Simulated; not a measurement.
# Collinear magnetic orders of MnCuPt6

Aim: find out whether MnCuPt6 carries moments, and which collinear order costs least.

Program: an electronic-structure code. Level of theory: PBEsol; plane-wave spin-polarised DFT, collinear, default PAW files, self-consistent single point. Results are calculated unless marked as measured.

## 1. Set-up

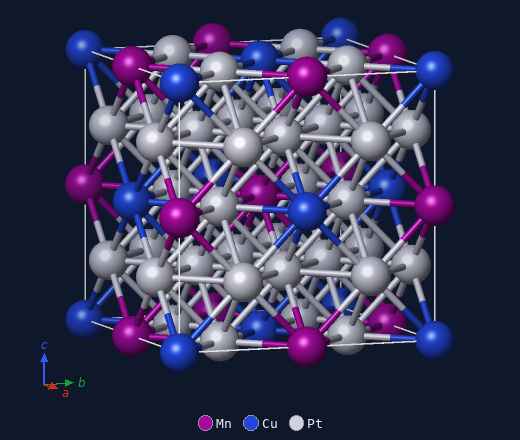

Start, viewed slightly off an axis; manganese purple, copper blue, platinum light grey. This picture shows the conventional cell, with its axes. Some periodic images of atoms are drawn too.

As a file:

```cif
data_structure
_symmetry_space_group_name_H-M 'Fm-3m'
_symmetry_Int_Tables_number 225
_cell_length_a 7.8376
_cell_length_b 7.8376
_cell_length_c 7.8376
_cell_angle_alpha 90.000
_cell_angle_beta 90.000
_cell_angle_gamma 90.000
_cell_volume 481.44
loop_
_atom_site_label
_atom_site_type_symbol
_atom_site_symmetry_multiplicity
_atom_site_Wyckoff_symbol
_atom_site_fract_x
_atom_site_fract_y
_atom_site_fract_z
_atom_site_occupancy
Mn1 Mn 4 b 0.50000 0.00000 0.00000 1
Cu1 Cu 4 a 0.00000 0.00000 0.00000 1
Pt1 Pt 24 d 0.00000 0.75000 0.75000 1
```

## 2. Run 1 (ferro +)

The first start has every moment pointing the same way.

input.yaml

```yaml
crystal:
  lattice:
    - [0.0, 3.918789, 3.918789]
    - [3.918789, 0.0, 3.918789]
    - [3.918789, 3.918789, 0.0]
  atoms:
    - { symbol: Mn, position: [0.5, 0.5, 0.5], spin: 3.5 }
    - { symbol: Cu, position: [0.0, 0.0, 0.0] }
    - { symbol: Pt, position: [0.5, 0.0, 0.0] }
    - { symbol: Pt, position: [0.0, 0.5, 0.5] }
    - { symbol: Pt, position: [0.0, 0.5, 0.0] }
    - { symbol: Pt, position: [0.5, 0.0, 0.5] }
    - { symbol: Pt, position: [0.0, 0.0, 0.5] }
    - { symbol: Pt, position: [0.5, 0.5, 0.0] }
magnetization:
  spin_polarized: true
kpoints:
  mp_grid: { grid: [8, 8, 8] }
hamiltonian:
  xc: pbesol
scf:
  occupations: { method: fermi_dirac, width: 0.1 }
  lower_state_search: "off"
checkpoint:
  write: ground.run
  compress: false
  write_wavefunctions: false
  write_every: 100000
```

Launch:

```bash
dft run input.yaml --threads 4 --pin off --max-ram 8192MiB --backend cpu --events-out ev --progress --plain --runs-dir out
```

Numbers of over 12 decimals in the logs are rounded to 6 here.

Output:

```text
Engine: dft, aarch64-unknown-linux-gnu
Pseudopotentials: kind: paw
Pseudopotential: Mn, paw, valence charge 15, recommended cutoff 420 eV (normal), Mn.paw
Pseudopotential: Cu, paw, valence charge 19, recommended cutoff 420 eV (normal), Cu.paw
Pseudopotential: Pt, paw, valence charge 18, recommended cutoff 420 eV (normal), Pt.paw
Functional definition: PBEsol
  exchange = pbesol_x
  correlation = pbesol_c
Crystal: 8 atoms, lattice volume = 120.361 Å³
Basis set: ecut = 420 eV, 2397 PW (Γ)
Bands: 88, of which v1, the nominal top of the filled ones, is band 71 counted from 1 (70 counted from 0)
Symmetry: 48 space group operations
Space group: Fm-3m (ITA 225), of the structure as read, at distance tolerance 4.9e-5 Å
Magnetic group: BNS 225.116 (UNI 1618), of the structure as read, at distance tolerance 4.9e-5 Å
k-points: 29 of 512
Non-local potential: Mn, projectors of the file, l = 0: 3, l = 1: 2, l = 2: 3, l = 3: 1
Non-local potential: Cu, projectors of the file, l = 0: 3, l = 1: 2, l = 2: 3, l = 3: 1
Non-local potential: Pt, projectors of the file, l = 0: 3, l = 1: 2, l = 2: 2, l = 3: 1
PAW form: soft (Blöchl's): semilocal exchange-correlation on the pseudo side does not see the compensation charge
PAW frozen core: Mn, regenerated for the run's functional, and the local potential with it (the file was generated under x = pbe(κ = 0.804, μ = 0.219515), c = pbe(β = 0.066725))
PAW frozen core: Cu, regenerated for the run's functional, and the local potential with it (the file was generated under x = pbe(κ = 0.804, μ = 0.219515), c = pbe(β = 0.066725))
PAW frozen core: Pt, regenerated for the run's functional, and the local potential with it (the file was generated under x = pbe(κ = 0.804, μ = 0.219515), c = pbe(β = 0.066725))
PAW one-centre angular grid: Mn, 590 points (default); XC on 64 Gauss nodes
PAW one-centre angular grid: Cu, 590 points (default); XC on 64 Gauss nodes
PAW one-centre angular grid: Pt, 590 points (default); XC on 64 Gauss nodes
Initial density: superposition of atomic densities (chi_scale 0.1, normalization cell, long waves kept (reshape's long-wave potential 0.00 eV rms))
Starting moments: Σ|m| = 3.5 μB on 1 of 8 sites
Initial wavefunctions: pseudopotential atomic-orbital guess
Functional: x = pbesol(κ = 0.804, μ = 0.123457), c = pbesol(β = 0.046)
SCF iter   1: F=—  HF=-84792.090666 eV  |F-HF|=—  |Δ(HF+E_count)|=         —  Δρ=3.92e-1 (↑2.86e-1 ↓3.92e-1)  dr2=5.76e2  dr2_m=1.14e1  M=0.128 μB ∫|m|=0.338 μB  β_m=0.30  ethr=3.10e-3  ⟨swp⟩=5.0  Hψ=15389  notcnv=0  defer=159
preconditioner: auto → Kerker (q_TF=auto, 2.805 Å⁻¹)  [metal: Δε(μ)=0.005 eV  Ē_g=8.497 eV  σ=0.100 eV  W_gap=0.01  n_scr=58 (ndim 8)  ℏωp=29.9 eV  f_vac=0.000  D(μ)=11.69/eV (n_scr^D=168)]
spin=Collinear: Kerker preconditioning applied to the charge; magnetization (m = ρ↑ − ρ↓) channel mixes plain (no charge-response kernel on spin).
SCF iter   2: F=—  HF=-84792.611933 eV  |F-HF|=—  |Δ(HF+E_count)|=   5.21e-1  Δρ=2.59e-1 (↑2.59e-1 ↓1.52e-1)  dr2=1.50e2  dr2_m=6.19e0  M=0.720 μB ∫|m|=1.795 μB  β_m=0.30  ethr=3.10e-3  ⟨swp⟩=4.1  Hψ=23412  notcnv=0  defer=238
SCF iter   3: F=—  HF=-84768.370914 eV  |F-HF|=—  |Δ(HF+E_count)|=    2.42e1  Δρ=9.21e-2 (↑8.58e-2 ↓9.21e-2)  dr2=3.38e1  dr2_m=6.98e-2  M=3.435 μB ∫|m|=3.597 μB  β_m=0.30  ethr=3.10e-3  ⟨swp⟩=4.3  Hψ=13738  notcnv=0  defer=262
SCF iter   4: F=—  HF=-84764.107734 eV  |F-HF|=—  |Δ(HF+E_count)|=    4.26e0  Δρ=6.09e-2 (↑5.67e-2 ↓6.09e-2)  dr2=1.30e1  dr2_m=4.33e-2  M=3.411 μB ∫|m|=3.707 μB  β_m=0.30  ethr=3.10e-3  ⟨swp⟩=3.0  Hψ=10928  notcnv=0  defer=253
SCF iter   5: F=—  HF=-84764.335229 eV  |F-HF|=—  |Δ(HF+E_count)|=   2.27e-1  Δρ=1.30e-1 (↑1.24e-1 ↓1.30e-1)  dr2=6.35e1  dr2_m=6.08e-1  M=4.415 μB ∫|m|=4.498 μB  β_m=0.30  ethr=3.10e-3  ⟨swp⟩=3.9  Hψ=11935  notcnv=0  defer=260
SCF iter   6: F=—  HF=-84762.299342 eV  |F-HF|=—  |Δ(HF+E_count)|=    2.04e0  Δρ=3.40e-2 (↑2.58e-2 ↓3.40e-2)  dr2=3.52e0  dr2_m=6.27e-2  M=3.540 μB ∫|m|=3.902 μB  β_m=0.30  ethr=3.10e-3  ⟨swp⟩=3.2  Hψ=11089  notcnv=0  defer=248
SCF iter   7: F=—  HF=-84762.186380 eV  |F-HF|=—  |Δ(HF+E_count)|=   1.13e-1  Δρ=2.47e-2 (↑2.16e-2 ↓2.47e-2)  dr2=2.03e0  dr2_m=8.36e-2  M=3.674 μB ∫|m|=4.044 μB  β_m=0.30  ethr=2.48e-3  ⟨swp⟩=2.0  Hψ=6153  notcnv=0  defer=254
SCF iter   8: F=—  HF=-84761.991193 eV  |F-HF|=—  |Δ(HF+E_count)|=   1.95e-1  Δρ=1.60e-2 (↑1.35e-2 ↓1.60e-2)  dr2=7.92e-1  dr2_m=6.34e-2  M=3.724 μB ∫|m|=4.083 μB  β_m=0.30  ethr=1.43e-3  ⟨swp⟩=2.1  Hψ=5363  notcnv=0  defer=261
SCF iter   9: F=—  HF=-84761.935610 eV  |F-HF|=—  |Δ(HF+E_count)|=   5.56e-2  Δρ=1.12e-2 (↑9.81e-3 ↓1.12e-2)  dr2=3.59e-1  dr2_m=4.93e-2  M=3.789 μB ∫|m|=4.132 μB  β_m=0.30  ethr=5.58e-4  ⟨swp⟩=1.2  Hψ=5763  notcnv=0  defer=268
Mixer restart at iter 9: flushing history
spin-set hold released at iteration 9 (the charge has settled, or the pull on large starting moments outlasts its swing): the magnetisation degrees of freedom join the quasi-Newton model from the next iteration; the mixer history was flushed
SCF iter  10: F=—  HF=-84761.905610 eV  |F-HF|=—  |Δ(HF+E_count)|=   3.00e-2  Δρ=1.04e-2 (↑1.04e-2 ↓9.26e-3)  dr2=1.04e-1  dr2_m=5.49e-2  M=3.960 μB ∫|m|=4.214 μB  β_m=0.28  ethr=2.53e-4  ⟨swp⟩=2.1  Hψ=9466  notcnv=0  defer=268
SCF iter  11: F=—  HF=-84761.902138 eV  |F-HF|=—  |Δ(HF+E_count)|=   3.47e-3  Δρ=5.54e-3 (↑5.41e-3 ↓5.54e-3)  dr2=1.67e-2  dr2_m=3.13e-2  M=3.915 μB ∫|m|=4.206 μB  β_m=0.09  ethr=7.34e-5  ⟨swp⟩=2.0  Hψ=7883  notcnv=0  defer=276
SCF iter  12: F=—  HF=-84761.905500 eV  |F-HF|=—  |Δ(HF+E_count)|=   3.36e-3  Δρ=5.76e-3 (↑5.76e-3 ↓4.52e-3)  dr2=9.85e-3  dr2_m=2.61e-2  M=3.947 μB ∫|m|=4.232 μB  β_m=0.18  ethr=1.18e-5  ⟨swp⟩=1.1  Hψ=4833  notcnv=0  defer=276
SCF iter  13: F=—  HF=-84761.915458 eV  |F-HF|=—  |Δ(HF+E_count)|=   9.96e-3  Δρ=3.17e-3 (↑2.91e-3 ↓3.17e-3)  dr2=1.12e-2  dr2_m=5.66e-3  M=4.017 μB ∫|m|=4.289 μB  β_m=0.37  ethr=6.94e-6  ⟨swp⟩=2.0  Hψ=9171  notcnv=0  defer=276
SCF iter  14: F=—  HF=-84761.916415 eV  |F-HF|=—  |Δ(HF+E_count)|=   9.57e-4  Δρ=1.39e-3 (↑1.19e-3 ↓1.39e-3)  dr2=5.46e-3  dr2_m=1.98e-5  M=4.027 μB ∫|m|=4.318 μB  β_m=0.42  ethr=6.94e-6  ⟨swp⟩=2.0  Hψ=8950  notcnv=0  defer=276
SCF iter  15: F=—  HF=-84761.915995 eV  |F-HF|=—  |Δ(HF+E_count)|=   4.20e-4  Δρ=5.26e-4 (↑4.85e-4 ↓5.26e-4)  dr2=8.72e-4  dr2_m=2.93e-6  M=4.037 μB ∫|m|=4.323 μB  β_m=0.71  ethr=3.84e-6  ⟨swp⟩=2.0  Hψ=5850  notcnv=0  defer=276
SCF iter  16: F=—  HF=-84761.916138 eV  |F-HF|=—  |Δ(HF+E_count)|=   1.43e-4  Δρ=4.37e-4 (↑3.77e-4 ↓4.37e-4)  dr2=6.95e-4  dr2_m=6.77e-6  M=4.038 μB ∫|m|=4.325 μB  β_m=0.75  ethr=6.14e-7  ⟨swp⟩=2.0  Hψ=8761  notcnv=0  defer=276
SCF iter  17: F=—  HF=-84761.916087 eV  |F-HF|=—  |Δ(HF+E_count)|=   5.11e-5  Δρ=8.54e-5 (↑8.54e-5 ↓7.51e-5)  dr2=3.58e-5  dr2_m=1.20e-6  M=4.042 μB ∫|m|=4.327 μB  β_m=0.72  ethr=4.89e-7  ⟨swp⟩=1.5  Hψ=4911  notcnv=0  defer=276
SCF iter  18: F=—  HF=-84761.916080 eV  |F-HF|=—  |Δ(HF+E_count)|=   7.46e-6  Δρ=1.99e-5 (↑1.99e-5 ↓1.40e-5)  dr2=2.31e-6  dr2_m=5.89e-8  M=4.042 μB ∫|m|=4.327 μB  β_m=0.77  ethr=2.52e-8  ⟨swp⟩=1.5  Hψ=4918  notcnv=0  defer=276
SCF iter  19: F=-84761.916079 eV  HF=-84761.916079 eV  |F-HF|=1.32e-8  |Δ(HF+E_count)|=   2.50e-7  Δρ=2.34e-6 (↑1.55e-6 ↓2.34e-6)  dr2=2.23e-8  dr2_m=1.25e-9  M=4.042 μB ∫|m|=4.328 μB  ethr=7.04e-11  ⟨swp⟩=2.0  Hψ=12798  notcnv=0
SCF 1 converged in 19 iterations: F = -84761.916079 eV  dr2 = 2.23e-8
  greatest PAW one-centre occupation: 1.002 electrons in one spin orbital (limit 2), on the Mn atom at site 0 (counted from 0), in its partial waves of l = 1
SCF converged after 19 iterations
Magnetization: 4.0424 μB (73.0212 up, 68.9788 down)
Absolute magnetization: 4.3326 μB (∫|ρ↑−ρ↓|, with the PAW one-centre terms)
Spin contamination: 0.5623 ħ² per cell (⟨S²⟩ above its minimum at these occupations)
Per-site moments (μB) at R_I (Å): [(3.683817, 1.143038), (-0.010464, 1.143038), (0.059531, 1.143038), (0.059531, 1.143038), (0.059531, 1.143038), (0.059531, 1.143038), (0.059531, 1.143038), (0.059531, 1.143038)]
Free energy (F): -84761.916079 eV
Harris-Foulkes:  -84761.916079 eV  (|F-HF|=1.32e-8)
Internal energy: -84761.663916 eV  (E = F + TS)
E sigma→0 (E₀):  -84761.789998 eV
Entropy (-TS):   -0.252163 eV (-31.520 meV/atom)
Fermi energy:    20.540056 eV
--- Per-component energies (eV) ---
  E_band       = -1484.997061
  E_kinetic    = 4420.867256
  E_local      = -15248.314504  (includes V_loc(G=0)·N_el)
  E_nonlocal   = 1859.827043
  E_hartree    = 6027.848080
  E_xc         = -1760.124516
  E_vxc        = -2069.838504  (∫ρ·V_xc dr)
  E_paw        = -58800.358089  (= ΣΔE_a)
  E_vpaw       = -2503.232709  (= ΣTr[D̂ρ^β])
  E_aug_tail   = 0.001456  (compensation charges beyond the density's cutoff)
  E_ewald      = -21263.508382
  E_core_change = 2.097740  (= ΣΔE_core)
  E_smearing   = -0.252163  (= −TS)
  E_closure    = 0.000000  (closes the sum)
  Σ components = -84761.916079   (vs F -84761.916079, Δ=0.00e0)
```

Elapsed: 15 s, on 4 threads of Arm Neoverse V2, shared host; peak memory 0.81 GiB; 61 s of CPU time.

Reading the cycles: dr2 is the Hartree energy of the density residual (eV), the measure of convergence; HF is the Harris–Foulkes estimate of the energy, which meets the free energy F at convergence.

Site moment by atom:

```csv
atom,site moment (μB)
Mn1,3.68
Cu2,-0.01
Pt3,0.06
Pt4,0.06
Pt5,0.06
Pt6,0.06
Pt7,0.06
Pt8,0.06
```

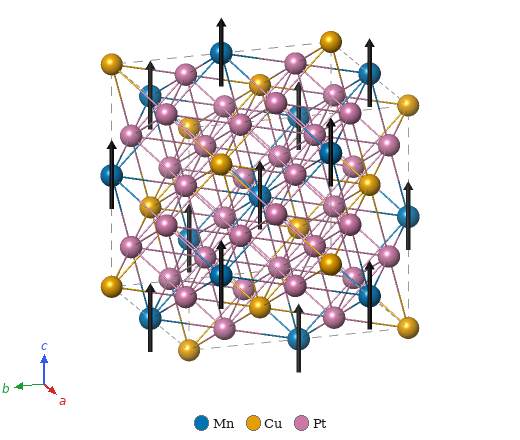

Site moment as arrows, the longest 3.68 μB. Up and down stand for the sign. Arrows give size and sign along the axis of quantisation, drawn up and down the page. Some periodic images of atoms are drawn too.

The run ends ferromagnetic, with moments up to 3.68 μB.

## 3. Start 2: antiferro q=(0,1/2,1/2) +−

Wavevectors q are in fractions of the reciprocal vectors of the first cell as typed.

Now an order with opposed moments, at the same cutoff and smearing.

The cell is doubled to 16 atoms to hold this order.

input.yaml, the sections that differ from step 2:

```yaml
crystal:
  lattice:
    - [0.0, 3.918789, 3.918789]
    - [7.837578, 0.0, 7.837578]
    - [7.837578, 3.918789, 3.918789]
  atoms:
    - { symbol: Mn, position: [0.5, 0.0, 0.5], spin: 3.5 }
    - { symbol: Mn, position: [0.5, 0.5, 0.5], spin: -3.5 }
    - { symbol: Cu, position: [0.0, 0.0, 0.0] }
    - { symbol: Cu, position: [0.0, 0.5, 0.0] }
    - { symbol: Pt, position: [0.5, 0.0, 0.0] }
    - { symbol: Pt, position: [0.5, 0.5, 0.0] }
    - { symbol: Pt, position: [0.0, 0.0, 0.5] }
    - { symbol: Pt, position: [0.0, 0.5, 0.5] }
    - { symbol: Pt, position: [0.0, 0.25, 0.0] }
    - { symbol: Pt, position: [0.0, 0.75, 0.0] }
    - { symbol: Pt, position: [0.5, 0.75, 0.5] }
    - { symbol: Pt, position: [0.5, 0.25, 0.5] }
    - { symbol: Pt, position: [0.0, 0.75, 0.5] }
    - { symbol: Pt, position: [0.0, 0.25, 0.5] }
    - { symbol: Pt, position: [0.5, 0.25, 0.0] }
    - { symbol: Pt, position: [0.5, 0.75, 0.0] }
kpoints:
  mp_grid: { grid: [8, 4, 8] }
# magnetization, hamiltonian, scf, checkpoint: as in step 2
```

Output:

```text
basis.fft_grid_basis auto: the FFT boxes are laid along the combinations [[1, 0, 0], [0, 1, -1], [-1, 0, 1]] of the cell's own vectors, 5.542, 5.542 and 7.838 Å long. The dense box has 40×40×54 points. Along the cell's own vectors, as sized, it would have 40×75×72, 2.50 times as many. basis.fft_grid_basis: typed keeps the cell's own vectors: state it where this run's energies or levels are differenced outside the engine with another run's, or held beside a run that keeps those vectors.
[...]
Crystal: 16 atoms, lattice volume = 240.722 Å³
Basis set: ecut = 420 eV, 4743 PW (Γ), FFT grids on a1, a2−a3, −a1+a3
Bands: 175, of which v1, the nominal top of the filled ones, is band 142 counted from 1 (141 counted from 0)
Symmetry: 16 space group operations
[...]
k-points: 39 of 256
[...]
Starting moments: Σ|m| = 7 μB on 2 of 16 sites
Starting magnetic order: antiferromagnet; a translation exchanges its spin sublattices: spin-degenerate at every k-point
[...]
SCF iter   1: F=—  HF=-169584.178546 eV  |F-HF|=—  |Δ(HF+E_count)|=         —  Δρ=3.43e-1 (↑3.43e-1 ↓3.43e-1)  dr2=1.15e3  dr2_m=2.29e1  M=0.000 μB ∫|m|=0.536 μB  β_m=0.30  ethr=3.10e-3  ⟨swp⟩=4.8  Hψ=20515  notcnv=0  defer=267
[...]
SCF iter  18: F=-169523.944397 eV  HF=-169523.944397 eV  |F-HF|=2.97e-9  |Δ(HF+E_count)|=   1.39e-8  Δρ=5.76e-7 (↑5.76e-7 ↓5.76e-7)  dr2=3.69e-9  dr2_m=7.18e-11  M=0.000 μB ∫|m|=8.240 μB  ethr=3.52e-11  ⟨swp⟩=2.6  Hψ=12731  notcnv=0
SCF 1 converged in 18 iterations: F = -169523.944397 eV  dr2 = 3.69e-9
[...]
SCF converged after 18 iterations
Magnetization: 0.0000 μB (142.0000 up, 142.0000 down)
Absolute magnetization: 8.2757 μB (∫|ρ↑−ρ↓|, with the PAW one-centre terms)
[...]
Per-site moments (μB) at R_I (Å): [(3.715977, 1.143038), (-3.715977, 1.143038), (0.00703314, 1.143038), (-0.00703314, 1.143038), (-0.019892, 1.143038), (0.019892, 1.143038), (0.019892, 1.143038), (-0.019892, 1.143038), (-9.526464524288235e-16, 1.143038), (9.52216426968631e-16, 1.143038), (-1.0076000237723816e-15, 1.143038), (9.468642536568193e-16, 1.143038), (-9.742579790871135e-16, 1.143038), (9.841953195378497e-16, 1.143038), (-9.957595411196286e-16, 1.143038), (9.148853610876014e-16, 1.143038)]
Free energy (F): -169523.944397 eV
[...]
Internal energy: -169523.457335 eV  (E = F + TS)
E sigma→0 (E₀):  -169523.700866 eV
Entropy (-TS):   -0.487062 eV (-30.441 meV/atom)
Fermi energy:    20.573799 eV
[...]
```

It took 40 s on 4 threads; peak memory 2.3 GiB.

[end of part 1 of 2]

[Logs and program files are shortened in this print: banners, set-up blocks, solver, clock and traceback lines can be left out without a mark of their own.]

[Logs are printed without paths, hosts, clocks, repeated set-up lines and the standing remarks that a program may print on its own settings, such as how far it seeks lower states.]

[Hosts, paths, dates, database ids (printed as entryN), source tags and the programs' standing remarks are cut or masked in the printed files.]

[Where a cell is said to come from a database of computed structures, the database is the Materials Project.]
